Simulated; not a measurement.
# TiO (singlet): the correlation ladder at distance Ti1–O2 = 1.778 Å, def2-SVP

Aim: climb from Hartree-Fock through coupled cluster and multireference methods for TiO (singlet) at one geometry and basis, and see what each rung misses.

Program: an electronic-structure code, Gaussian basis. Level of theory: def2-SVP, core rule «outside noble gas», up to 10 orbitals frozen. These are calculated values, not measurements.

The runs, in order: UHF; CCSD(T) on RHF; CCSD(T) on UHF; CISD; CCSDT(Q) on RHF; CCSDT(Q) on UHF; CCSDTQ on RHF; CASSCF and MRCISD+Q, 2 electrons in 2 orbitals; CASSCF and NEVPT2, 2 electrons in 2 orbitals.

22 further runs of the same task are left out: 20 for a known fault of the program, 2 that didn't finish. Runs told in other sessions of the task aren't counted.

### Step 1. What is computed

The geometry derives from a PBE0/def2-TZVP stationary point (not a proven minimum). One bond is set to the value named and the two fragments are kept rigid.

2 atoms, charge 0, spin multiplicity 1.

Atoms are counted from 1 here; the program's logs count them from 0.

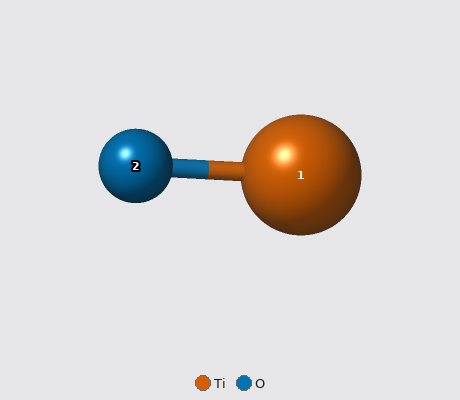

The structure; titanium orange, oxygen blue; atoms are numbered from 1 in the order of the file.

In the tables R marks a restricted determinant and U an unrestricted one; 'pair' is the active space of 2 electrons in 2 orbitals; energies count from the table's Hartree-Fock row.

### Step 2. UHF

in.yaml reads:

```yaml
crystal:
  periodic: [false, false, false]
  atoms:
    - {symbol: Ti, position_ang: [0.000000, 0.000000, 0.000000]}
    - {symbol: O, position_ang: [0.000000, 0.000000, 1.778000]}
basis:
  gaussian: {orbitals: def2-SVP}
magnetization: {spin_polarized: true, initial_magnetization: 0}
hamiltonian: {xc: hf}
output: {orbitals: {seedname: orbitals}}
```

On the command line:

```bash
$ dft run in.yaml --threads 1 --pin off --events-out ev --progress --plain --max-ram 2816MiB --backend cpu
```

Output (excerpt; [...] marks lines left out):

```text
Functional definition: HF
  name "HF"
  cite "Fock, Z. Phys. 61, 126 (1930) doi:10.1007/BF01340294"
  parent pbe
[...]
478 factors; integrals over basis functions are off by at most 1.3e-3 eV
[...]
mean field -25118.16192646 eV, -923.0754250958 hartree, gradient 2.0e-6 eV, S^2 1.814401; 18 other end points of the search recorded, 0 dependent functions left out
reference -25118.16192646 eV, -923.0754250958 hartree; 15, 15 occupied and 30, 30 virtual orbitals, 478 factors
Total energy: -25118.16192646 eV, -923.0754250958 hartree
```

Run time: 6.5 s. Hardware: 1 thread of AMD EPYC 7R13, shared host.

From the report: ⟨S²⟩ of the determinant 1.814 (pure singlet: 0.00). The determinant of HF (⟨S²⟩ 1.81) is far from a pure spin state, so its energy mixes those of several spin states; that is harmless only where they are near-degenerate.

The unrestricted solution breaks the spin symmetry, so the restricted determinant is unstable here.

### Step 3. CCSD(T) on RHF

in.yaml reads:

```yaml
crystal:
  periodic: [false, false, false]
  atoms:
    - {symbol: Ti, position_ang: [0.000000, 0.000000, 0.000000]}
    - {symbol: O, position_ang: [0.000000, 0.000000, 1.778000]}
basis:
  gaussian: {orbitals: def2-SVP}
magnetization: {spin_polarized: false}
correlation: {method: ccsd_t, electrons: outside_noble_gas}
```

The command is unchanged.

Output (excerpt; [...] marks lines left out):

```text
Functional definition: HF
  name "HF"
  cite "Fock, Z. Phys. 61, 126 (1930) doi:10.1007/BF01340294"
  parent pbe
[...]
478 factors; integrals over basis functions are off by at most 1.3e-3 eV
[...]
mean field -25115.41160862 eV, -922.9743527794 hartree, gradient 2.0e-6 eV, S^2 0.000000; 18 other end points of the search recorded, 0 dependent functions left out; unrestricted orbitals would lower it
[...]
determinant -25115.41160862 eV, -922.9743527794 hartree, with singles and doubles -25123.85067297 eV, -923.2844826740 hartree
determinant -25115.33480836 eV, -922.9715304220 hartree, with singles and doubles -25122.88964291 eV, -923.2491654708 hartree
determinant -25115.18494984 eV, -922.9660232229 hartree, with singles and doubles -25124.12686151 eV, -923.2946324157 hartree
determinant -25113.65893430 eV, -922.9099431860 hartree, with singles and doubles -25121.48741579 eV, -923.1976345747 hartree
[...]
determinant -25115.41160862 eV, -922.9743527794 hartree, with singles and doubles -25124.76653777 eV, -923.3181400846 hartree
determinant -25115.18494984 eV, -922.9660232229 hartree, with singles and doubles -25124.17456267 eV, -923.2963854010 hartree
[...]
unrestricted determinant -25118.16192642 eV, -923.0754250942 hartree, S^2 1.8144
10 core orbitals not correlated: weight in the atoms' cores, before any rotation towards them, 0.992 or more for the frozen orbitals, at most 0.006 for the correlated occupied ones
reference -25115.41160862 eV, -922.9743527794 hartree; 5, 5 occupied and 30, 30 virtual orbitals, 478 factors
second order -8.34996997 eV of doubles, -0.00000000 eV of singles
cycle   1  -9.35492091 eV  change    8.2e-6 eV  update   6.1e-6
[...]
cycle  10  -9.35493090 eV  change   -3.9e-7 eV  update   5.5e-7
perturbative correction -2.46012391 eV, -0.0904078861 hartree
WARN: the results are in doubt because among natural orbitals full CI differs from the method by +1.245 eV
Total energy: -25127.22666343 eV, -923.4085480353 hartree
In doubt: among natural orbitals full CI differs from the method by +1.245 eV
```

Run time: 9 s. Hardware: 1 thread of AMD EPYC 7R13, shared host.

From the report: correlation -11.8151 eV; T1 0.244; largest double amplitude 1.08. Mind the lines of doubt at the end of the log.

### Step 4. CCSD(T) on UHF

Edit in.yaml of step 3 so:

```diff
@@ -7,3 +7,3 @@
   gaussian: {orbitals: def2-SVP}
-magnetization: {spin_polarized: false}
+magnetization: {spin_polarized: true, initial_magnetization: 0}
 correlation: {method: ccsd_t, electrons: outside_noble_gas}
```

Same command.

Output (excerpt; [...] marks lines left out):

```text
Functional definition: HF
  name "HF"
  cite "Fock, Z. Phys. 61, 126 (1930) doi:10.1007/BF01340294"
  parent pbe
[...]
478 factors; integrals over basis functions are off by at most 1.3e-3 eV
[...]
mean field -25118.16192646 eV, -923.0754250958 hartree, gradient 1.4e-6 eV, S^2 1.814401; 58 other end points of the search recorded, 0 dependent functions left out
determinant -25118.16192646 eV, -923.0754250958 hartree, with singles and doubles -25125.15714449 eV, -923.3324946170 hartree
determinant -25118.08874647 eV, -923.0727357806 hartree, with singles and doubles -25125.15201355 eV, -923.3323060584 hartree
determinant -25117.71514675 eV, -923.0590062443 hartree, with singles and doubles -25124.96635110 eV, -923.3254830892 hartree
determinant -25117.68576790 eV, -923.0579265914 hartree, with singles and doubles -25124.95561641 eV, -923.3250885964 hartree
[...]
determinant -25117.56144913 eV, -923.0533579610 hartree, with singles and doubles -25125.22826925 eV, -923.3351084036 hartree
determinant -25117.56138302 eV, -923.0533555312 hartree, with singles and doubles -25125.22811997 eV, -923.3351029178 hartree
10 core orbitals not correlated: weight in the atoms' cores, before any rotation towards them, 0.992 or more for the frozen orbitals, at most 0.007 for the correlated occupied ones
reference -25117.56144913 eV, -923.0533579610 hartree; 5, 5 occupied and 30, 30 virtual orbitals, 478 factors
second order -8.08138289 eV of doubles, -0.00000000 eV of singles
cycle   1  -7.66681678 eV  change    3.3e-6 eV  update   4.7e-5
[...]
cycle   3  -7.66681409 eV  change    6.7e-6 eV  update   9.5e-6
perturbative correction -0.87646283 eV, -0.0322094149 hartree
WARN: the results are in doubt because among natural orbitals full CI differs from the method by +0.484 eV
Total energy: -25126.10472605 eV, -923.3673175969 hartree
In doubt: among natural orbitals full CI differs from the method by +0.484 eV
```

Run time: 47 s. Hardware: 1 thread of AMD EPYC 7R13, shared host.

From the report: ⟨S²⟩ of the determinant 1.105 (pure singlet: 0.00); correlation -8.5433 eV; T1 0.066; largest double amplitude 0.22. The determinant of CCSD(T) (⟨S²⟩ 1.10) is far from a pure spin state, so its energy mixes those of several spin states; high orders of coupled cluster remove much of that, low ones don't. Mind the lines of doubt at the end of the log.

### Step 5. CISD

in.yaml reads:

```yaml
crystal:
  periodic: [false, false, false]
  atoms:
    - {symbol: Ti, position_ang: [0.000000, 0.000000, 0.000000]}
    - {symbol: O, position_ang: [0.000000, 0.000000, 1.778000]}
basis:
  gaussian: {orbitals: def2-SVP}
correlation: {active_space: {ras: {orbitals: [5, 0, 30], electrons: 10, max_holes: 2, max_particles: 2}, fixed_orbitals: true}}
```

Launched as before.

Output (excerpt; [...] marks lines left out):

```text
Functional definition: HF
  name "HF"
  cite "Fock, Z. Phys. 61, 126 (1930) doi:10.1007/BF01340294"
  parent pbe
[...]
478 factors; integrals over basis functions are off by at most 1.3e-3 eV
[...]
mean field -25115.41160862 eV, -922.9743527794 hartree, gradient 2.0e-6 eV, S^2 0.000000; 17 other end points of the search recorded, 0 dependent functions left out
reference -25115.41160862 eV, -922.9743527794 hartree; 15, 15 occupied and 30, 30 virtual orbitals, 478 factors
state -25122.93708956 eV, -923.2509091031 hartree
Total energy: -25122.93708956 eV, -923.2509091031 hartree
```

Run time: 2.1 s. Hardware: 1 thread of AMD EPYC 7R13, shared host.

From the report: 8,237 determinants.

### Step 6. CCSDT(Q) on RHF

in.yaml reads:

```yaml
crystal:
  periodic: [false, false, false]
  atoms:
    - {symbol: Ti, position_ang: [0.000000, 0.000000, 0.000000]}
    - {symbol: O, position_ang: [0.000000, 0.000000, 1.778000]}
basis:
  gaussian: {orbitals: def2-SVP}
magnetization: {spin_polarized: false}
correlation: {method: ccsdt_q, electrons: outside_noble_gas}
```

The command is unchanged.

Output (excerpt; [...] marks lines left out):

```text
Functional definition: HF
  name "HF"
  cite "Fock, Z. Phys. 61, 126 (1930) doi:10.1007/BF01340294"
  parent pbe
[...]
827 factors; integrals over basis functions are off by at most 2.0e-7 eV
[...]
mean field -25115.41168108 eV, -922.9743554422 hartree, gradient 2.1e-6 eV, S^2 0.000000; 17 other end points of the search recorded, 0 dependent functions left out; unrestricted orbitals would lower it
[...]
determinant -25115.41168108 eV, -922.9743554422 hartree, with singles and doubles -25123.85087162 eV, -923.2844899743 hartree
determinant -25115.33487426 eV, -922.9715328435 hartree, with singles and doubles -25122.88973286 eV, -923.2491687764 hartree
determinant -25115.18503176 eV, -922.9660262334 hartree, with singles and doubles -25124.12705444 eV, -923.2946395056 hartree
determinant -25113.65899783 eV, -922.9099455208 hartree, with singles and doubles -25121.48753126 eV, -923.1976388182 hartree
[...]
unrestricted determinant -25118.16199449 eV, -923.0754275959 hartree, S^2 1.8144
10 core orbitals not correlated: weight in the atoms' cores, before any rotation towards them, 0.992 or more for the frozen orbitals, at most 0.006 for the correlated occupied ones
reference -25115.41168108 eV, -922.9743554422 hartree; 5, 5 occupied and 30, 30 virtual orbitals, 827 factors
second order -8.35004853 eV of doubles, -0.00000000 eV of singles
cycle   1  -7.01148268 eV  change     1.3e0 eV  update   3.1e-1
[...]
perturbative correction -0.32983221 eV, -0.0121211103 hartree
the amplitudes ended above the screening CCSD energy; trying again from the screening CCSD amplitudes
[...]
cycle  44  -10.35020526 eV  change    4.8e-7 eV  update   5.7e-7
perturbative correction -1.64037862 eV, -0.0602828022 hartree
another start ended 2.391 eV higher
WARN: the results are in doubt because among natural orbitals full CI differs from the method by +1.514 eV
Total energy: -25127.40226496 eV, -923.4150012721 hartree
In doubt: among natural orbitals full CI differs from the method by +1.514 eV
```

It took 47 s on 1 thread of AMD EPYC 7R13, shared host.

From the report: correlation -11.9906 eV; T1 0.245; largest double amplitude 1.25. Mind the lines of doubt at the end of the log.

### Step 7. CCSDT(Q) on UHF

Edit in.yaml of step 6 so:

```diff
@@ -7,3 +7,3 @@
   gaussian: {orbitals: def2-SVP}
-magnetization: {spin_polarized: false}
+magnetization: {spin_polarized: true, initial_magnetization: 0}
 correlation: {method: ccsdt_q, electrons: outside_noble_gas}
```

Launched as before.

Output (excerpt; [...] marks lines left out):

```text
Functional definition: HF
  name "HF"
  cite "Fock, Z. Phys. 61, 126 (1930) doi:10.1007/BF01340294"
  parent pbe
[...]
827 factors; integrals over basis functions are off by at most 2.0e-7 eV
[...]
mean field -25118.16199450 eV, -923.0754275961 hartree, gradient 2.4e-6 eV, S^2 1.814400; 63 other end points of the search recorded, 0 dependent functions left out
determinant -25118.16199450 eV, -923.0754275961 hartree, with singles and doubles -25125.15724884 eV, -923.3324984515 hartree
determinant -25118.08881399 eV, -923.0727382619 hartree, with singles and doubles -25125.15210954 eV, -923.3323095857 hartree
determinant -25117.71522046 eV, -923.0590089530 hartree, with singles and doubles -25124.96645642 eV, -923.3254869594 hartree
determinant -25117.68584153 eV, -923.0579292974 hartree, with singles and doubles -25124.95572260 eV, -923.3250924991 hartree
[...]
determinant -25117.56153350 eV, -923.0533610614 hartree, with singles and doubles -25125.22837249 eV, -923.3351121977 hartree
determinant -25117.56146723 eV, -923.0533586259 hartree, with singles and doubles -25125.22822252 eV, -923.3351066863 hartree
[...]
10 core orbitals not correlated: weight in the atoms' cores, before any rotation towards them, 0.992 or more for the frozen orbitals, at most 0.007 for the correlated occupied ones
reference -25117.56153350 eV, -923.0533610614 hartree; 5, 5 occupied and 30, 30 virtual orbitals, 827 factors
second order -8.08141485 eV of doubles, -0.00000000 eV of singles
cycle   1  -6.37757896 eV  change     1.7e0 eV  update   3.2e-1
[...]
cycle  11  -8.59112260 eV  change   -5.1e-7 eV  update   1.6e-7
perturbative correction -0.26727505 eV, -0.0098221769 hartree
WARN: the results are in doubt because among natural orbitals full CI differs from the method by +0.376 eV
Total energy: -25126.41993115 eV, -923.3789011708 hartree
In doubt: among natural orbitals full CI differs from the method by +0.376 eV
```

Wall time 1.7 min (1 thread of AMD EPYC 7R13, shared host); peak memory 0.37 GiB.

From the report: ⟨S²⟩ of the determinant 1.105 (pure singlet: 0.00); correlation -8.8584 eV; T1 0.078; largest double amplitude 0.49. The determinant of CCSDT(Q) (⟨S²⟩ 1.10) is far from a pure spin state, so its energy mixes those of several spin states; high orders of coupled cluster remove much of that, low ones don't. The program marks this result as in doubt; its last lines say why.

(Part 1 of 2 ends here.)
